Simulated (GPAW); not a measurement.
# Angle-resolved view of bilayer T-TiS2

Aim: the bands that angle-resolved photoemission would see on bilayer T-TiS2, and the vacuum level.

Method: DFT, PBEsol, PAW datasets of GPAW, plane waves, scalar-relativistic, in GPAW 26.7.0.

The database entry behind the starting cell is an old determination (1949), so it need not match the best structure at ambient conditions.

### 1. Starting point

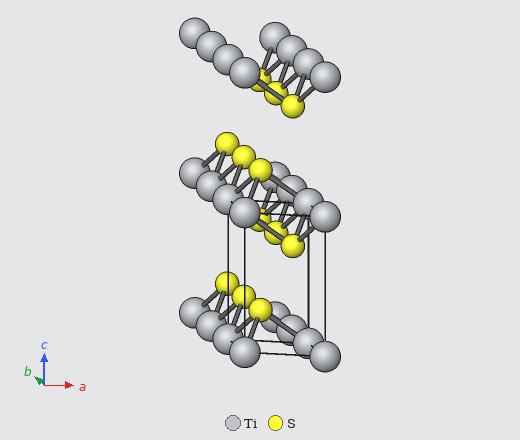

The starting structure, seen slightly off an axis (titanium light grey, sulfur yellow). 1×3×2 cells are drawn. Bonds to atoms that aren't drawn are left out. Some periodic images of atoms are drawn too.

As a file:

```xyz
3
Lattice="3.4120 0.0000 0.0000 -1.7060 2.9549 0.0000 0.0000 0.0000 5.6950" Properties=species:S:1:pos:R:3 pbc="T T T"
Ti    0.0000    0.0000    0.0000
S     1.7060    0.9850    4.2713
S     0.0000    1.9699    1.4238
```

### 2. The crystal that the slab is cut from

The crystal itself, as given and without relaxation, is the reference for what the surface changes.

run.py reads:

```python
import json
import numpy as np
from ase import Atoms
from ase.parallel import paropen
from gpaw import GPAW, PW, FermiDirac, Mixer, MixerDif, setup_paths

setup_paths.insert(0, '.')
atoms = Atoms(['Ti', 'S', 'S'],
              cell=[[3.412, 0.0, 0.0], [-1.706, 2.954879, 0.0], [0.0, 0.0, 5.695]],
              scaled_positions=[[0.0, 0.0, 0.0], [0.666667, 0.333333, 0.75], [0.333333, 0.666667, 0.25]],
              pbc=(True, True, True))
params = dict(mode=PW(420),
              xc='PBEsol',
              kpts={'size': (12, 12, 6), 'gamma': True},
              occupations=FermiDirac(0.02),
              nbands=-12,
              maxiter=200,
              txt='gs.txt')
atoms.calc = calc = GPAW(**params)
atoms.get_potential_energy()
ef = calc.get_fermi_level()
nk, ns = len(calc.get_ibz_k_points()), calc.get_number_of_spins()
out = dict(free=atoms.get_potential_energy(force_consistent=True), ef=ef, nel=calc.get_number_of_electrons(), cell=atoms.cell[:], frac=atoms.get_scaled_positions(wrap=False),
           eig=[[calc.get_eigenvalues(k, s) for k in range(nk)] for s in range(ns)], forces=atoms.get_forces(apply_constraint=False))
out['site_potential'] = calc.get_atomic_electrostatic_potentials()
dense = calc.fixed_density(kpts={'size': (12, 12, 6), 'gamma': True}, txt='dos.txt')
out['eig_dense'] = [[dense.get_eigenvalues(k, s) for k in range(len(dense.get_ibz_k_points()))] for s in range(ns)]
dos = dense.dos(shift_fermi_level=False)
e = ef + np.arange(-30, 12, 0.05)
out['e'], out['dos'] = e - ef, dos.raw_dos(e, width=0.1)
with paropen('out.json', 'w') as f:
    json.dump(out, f, default=lambda a: a.tolist())
```

The run is started by

```console
$ gpaw-setup -f PBEsol Ti > setup.log
$ gpaw-setup -f PBEsol S > setup.log
$ OMP_NUM_THREADS=1 mpirun -n 4 gpaw python run.py > run.log
```

Numbers of over 12 decimals in the logs are rounded to 6 here.

What it wrote:

```text
__  _  _
 | _ |_)|_||  |
 |__||  | ||/\| - 26.7.0

units:  Angstrom and eV
cores:  4
OpenMP: True

Versions:

Paths:

Git-hashes:

OMP_NUM_THREADS: 1

Environment variables:
  GPAW_CPUPY:          False
  GPAW_DEBUG:          False
  GPAW_MPI_BACKEND:    cgpaw
  GPAW_MPI_OPTIONS:    None
  GPAW_NO_C_EXTENSION: False
  GPAW_NO_GPU_MPI:     False
  GPAW_TRACE:          False
  GPAW_USE_GPUS:       False

Input parameters:
  mode=PW(ecut=420.0),
  kpts=MonkhorstPack(size=(12, 12, 6), gamma=True),
  maxiter=200,
  nbands=-12,
  occupations=Occupations(name='fermi-dirac', width=0.02, fixmagmom=False),
  xc=XC(name='PBEsol')

Diagonalizing LCAO Hamiltonian
Converting LCAO to pw mode

            S

         S

       Ti

Atoms  # Å, Bohr magnetons
|   | symbol |         x |        y |        z |    initial magnetic moments |
|---|--------|-----------|----------|----------|-----------------------------|
| 0 |     Ti |  0.000000 | 0.000000 | 0.000000 | ( 0.0000,  0.0000,  0.0000) |
| 1 |      S |  1.706002 | 0.984959 | 4.271250 | ( 0.0000,  0.0000,  0.0000) |
| 2 |      S | -0.000002 | 1.969920 | 1.423750 | ( 0.0000,  0.0000,  0.0000) |

Unit cell  # Å
| periodic |         x |        y |        z |  lengths |     angles |
|----------|-----------|----------|----------|----------|------------|
|      yes |  3.412000 | 0.000000 | 0.000000 | 3.412000 |  90.000000 |
|      yes | -1.706000 | 2.954879 | 0.000000 | 3.412000 |  90.000000 |
|      yes |  0.000000 | 0.000000 | 5.695000 | 5.695000 | 119.999997 |

Number of symmetries: 2
Symmetry operations  # r_c * U_cc + t_c -> r_c
|   | kind |            matrix            |
|---|------|------------------------------|
| 0 |  E   |  1, 0, 0,  0, 1, 0,  0, 0, 1 |
| 1 |  i   | -1, 0, 0,  0,-1, 0,  0, 0,-1 |

BZ-sampling:
  Number of BZ points: 864
  Number of IBZ points: 436

  Monkhorst-Pack size: [12, 12, 6]
  Monkhorst-Pack shift: [0.041667, 0.041667, 0.083333]

K-points  # in reciprocal-cell coordinates
|     |                                coordinates |     weight |
|-----|--------------------------------------------|------------|
|   0 | ( -0.00000000,  -0.00000000,   0.00000000) | 0.00115741 |
|   1 | ( -0.00000000,  -0.00000000,   0.16666667) | 0.00231481 |
|   2 | ( -0.00000000,  -0.00000000,   0.33333333) | 0.00231481 |
|   3 | ( -0.00000000,  -0.00000000,   0.50000000) | 0.00115741 |
|   4 | ( -0.00000000,   0.08333333,  -0.33333333) | 0.00231481 |
|   5 | ( -0.00000000,   0.08333333,  -0.16666667) | 0.00231481 |
|   6 | ( -0.00000000,   0.08333333,   0.00000000) | 0.00231481 |
|   7 | ( -0.00000000,   0.08333333,   0.16666667) | 0.00231481 |
|   8 | ( -0.00000000,   0.08333333,   0.33333333) | 0.00231481 |
|   9 | ( -0.00000000,   0.08333333,   0.50000000) | 0.00231481 |
| ... |                                            |            |
| 435 | (  0.50000000,   0.50000000,   0.50000000) | 0.00115741 |

Plane wave coefficients: 1148
Cutoff: 420.0 eV

Spin-components: 1 (collinear spins)
Bands:           24
Projectors:      16
Spin-degeneracy: 2
Datatype:        complex128

  Storage: CPU
  Wave functions: 188_017_152 bytes (47_004_288 per core)
  Projectors: 180_183_104 bytes (45_045_776 per core)

Parallelization:
  kpt:    4
  domain: 1
  band:   1

Density:
  Valence electrons: 24.0
  Components: 1
  Grid points: [18 18 27]
  Charge: 0.0  # |e|

Potential:
  Grid points: [18 18 27]

species:
  Ti:
    name:    Titanium
    Z:       22.0
    valence: 12
    core:    10
    charge:  0.0  # [|e|]
    compensation charges:
      type: gauss
      rc: 0.38  # [Å]
      lmax: 2
    cutoffs:
      filter: 2.23  # [Å]
      core: 1.02  # [Å]
    projectors
    | kind |    occ | energy [eV] | rcut [Å] |
    |------|--------|-------------|----------|
    |   3s |  2.000 |     -62.441 |    1.270 |
    |   4s |  2.000 |      -4.477 |    1.270 |
    |   3p |  6.000 |     -38.776 |    1.058 |
    |   4p |  0.000 |      -1.449 |    1.058 |
    |   3d |  2.000 |      -4.275 |    1.058 |
    |    d |        |      22.937 |    1.058 |

    Using partial waves for Ti as LCAO basis

  S:
    name:    Sulfur
    Z:       16.0
    valence: 6
    core:    10
    charge:  0.0  # [|e|]
    compensation charges:
      type: gauss
      rc: 0.24  # [Å]
      lmax: 2
    cutoffs:
      filter: 1.77  # [Å]
      core: 1.66  # [Å]
    projectors
    | kind |    occ | energy [eV] | rcut [Å] |
    |------|--------|-------------|----------|
    |   3s |  2.000 |     -17.192 |    0.974 |
    |   3p |  4.000 |      -6.978 |    0.979 |
    |    s |        |      10.020 |    0.974 |
    |    p |        |      20.234 |    0.979 |
    |    d |        |       0.000 |    0.900 |

    Using partial waves for S as LCAO basis

Reference energy: -44878.146307  # eV

eigensolver:
  PPCG
  Converge bands: occupied
  niter=2

density mixing:
  MSR1-Mixer
  Pratt-step length: 0.05
  Maximum mixing coefficient: 0.75
  Old densities: 10
  SVD Regularization: 0.005
  Good broyden scale: 1.0
  Trust region scale: 1.0
  Backstep threshold: 4.0
  History deletion threshold: 6.0
  Fourier metric: weight=20.0, sigma=0.015

occupation numbers:
  Fermi-Dirac:
    width: 0.0200  # eV

poisson solver:
  ecut: 3360.0  # eV

xc functional:
  name: PBEsol with 2 nearest neighbor stencil

Initialization done in: 2.970 s

convergence criteria:
- Maximum [total energy] change in last 3 cyles: 0.0005 eV / valence electron
- Maximum integral of absolute [dens]ity change: 0.0001 electrons / valence electron
- Maximum integral of absolute [eigenst]ate change: 4e-08 eV^2 / valence electron
maximum number of iterations: 200

SCF iterations
|iter     |     time |      energy | eigst |  dens |
|---------|----------|-------------|-------|-------|
|iter:   1|       0s |  -20.638659 | +0.04 |       |
|iter:   2|       4s |  -20.391544 | -2.05 | -1.06 |
|iter:   3|       8s |  -19.847614 | -1.58 | -1.13 |
|iter:   4|      13s |  -19.844789 | -2.98 | -1.57 |
|iter:   5|      17s |  -19.847720c| -3.59 | -1.84 |
|iter:   6|      21s |  -19.846506c| -4.29 | -2.42 |
|iter:   7|      25s |  -19.846318c| -5.29 | -2.84 |
|iter:   8|      30s |  -19.846319c| -6.35 | -3.52 |
|iter:   9|      34s |  -19.846319c| -7.86c| -4.33c|

Converged in 9 steps
SCF loop duration: 38.740 s (4.304 s/step)
Energy contributions relative to reference atoms: (reference = -44878.146307)

Energy contributions:
  Kinetic:          15.842783
  Coulomb:         -18.851813
  Zero:              0.172348
  External:          0.000000
  Xc:              -17.009195
  Entropy:          -0.000883
  Spinorbit:         0.000000
  ----------------------------
  Free energy:     -19.846761
  Extrapolated:    -19.846319

dipole moment: (-5.473025, -9.479559, -18.270152)  # |e|*Ang

Fermi level: 5.770
Eigenvalues  # (at kpt = [-0.000, -0.000, 0.000])
| band index |      eig [eV] | occ [0-2] |
|------------|---------------|-----------|
|          0 |       -51.620 |     2.000 |
|        ... |               |           |
|          2 |       -27.917 |     2.000 |
|          3 |       -27.917 |     2.000 |
|          4 |        -7.972 |     2.000 |
|          5 |        -6.267 |     2.000 |
|          6 |         0.393 |     2.000 |
|          7 |         3.016 |     2.000 |
|          8 |         3.016 |     2.000 |
|          9 |         5.766 |     1.087 |
|         10 |         5.866 |     0.016 |
|         11 |         5.866 |     0.016 |
|         12 |         6.250 |     0.000 |
|         13 |         6.251 |     0.000 |
|         14 |         6.653 |     0.000 |
|         15 |         9.245 |     0.000 |
|         16 |         9.245 |     0.000 |
|         17 |        11.693 |     0.000 |
|        ... |               |           |
|         23 |        18.159 |     0.000 |

No gap
No difference between direct/indirect transitions

Forces  # eV/Ang
|        x |        y |        z |
|----------|----------|----------|
|  0.00000 |  0.00000 |  0.00000 |  # Ti   0
| -0.00001 | -0.00002 |  0.23233 |  # S    1
|  0.00001 |  0.00002 | -0.23233 |  # S    2

Force computation time: 0.221  # s

timing:  # [seconds]
  Total:  65.341  # ━━━━━━━━━━━━━━━━━━━━━━━━━━━━━━━━━━━━━━━━━━━━━━━━━━━━━━━━━
  Init:    2.566  # ━━
  SCF:    38.740  # ━━━━━━━━━━━━━━━━━━━━━━━━━━━━━━━━━━
  Forces:  0.221  #

Max RSS: 352.652  # MiB
```

Wall time 67 s (4 MPI ranks of Intel Xeon Platinum 8488C (Sapphire Rapids), shared host).

Numbers from this step:

* free energy: -19.85 eV
* Fermi energy: 5.770 eV
* DOS at the Fermi level: 0.533 states/eV/cell

The DOS has structure finer than the step of the table below, so its rows give means over 1 eV, whole bins alone (the curve runs from -14.9 to 7.9 eV). Peaks (eV: height): -11.9: 6.75, -4.4: 4.12, -2.7: 8.02, -1.4: 3.26, 0.7: 3.07, 1.5: 6.57, 3.3: 3.90.

DOS against E, zero at the Fermi level; means over each step:

```csv
E (eV),DOS (states/eV/cell)
-14,0.0673
-13,0.802
-12,3.13
-11,0
-10,0
-9,0
-8,0
-7,0
-6,8.0e-4
-5,1.33
-4,2.49
-3,3.83
-2,2.55
-1,1.59
0,0.857
1,2.64
2,2.72
3,2.41
4,1.59
5,0.00445
6,0.376
7,1.70
```

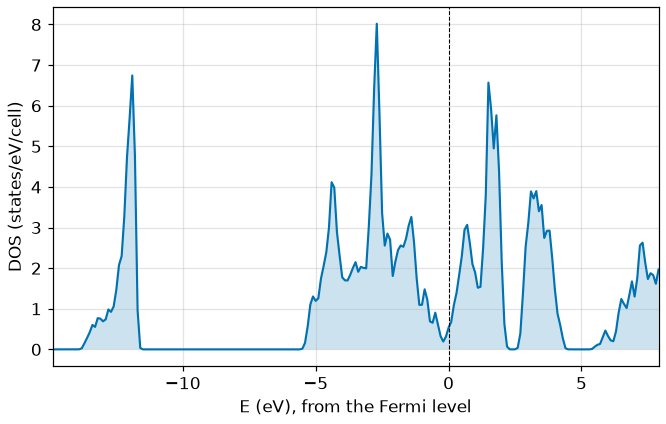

DOS against E.

The DOS rests on a finite mesh, so a small value at the Fermi level is uncertain.

[end of part 1 of 4]

[Logs are printed without paths, hosts, clocks, repeated set-up lines and the standing remarks that a program may print on its own settings, such as how far it seeks lower states.]

[Hosts, paths, dates, database ids (printed as entryN), source tags and the programs' standing remarks are cut or masked in the printed files.]

[Maps of the electrostatic potential energy from the unnamed code leave out the sawtooth potential of an applied field or a dipole correction, so their vacuum need not be flat; work functions include it.]
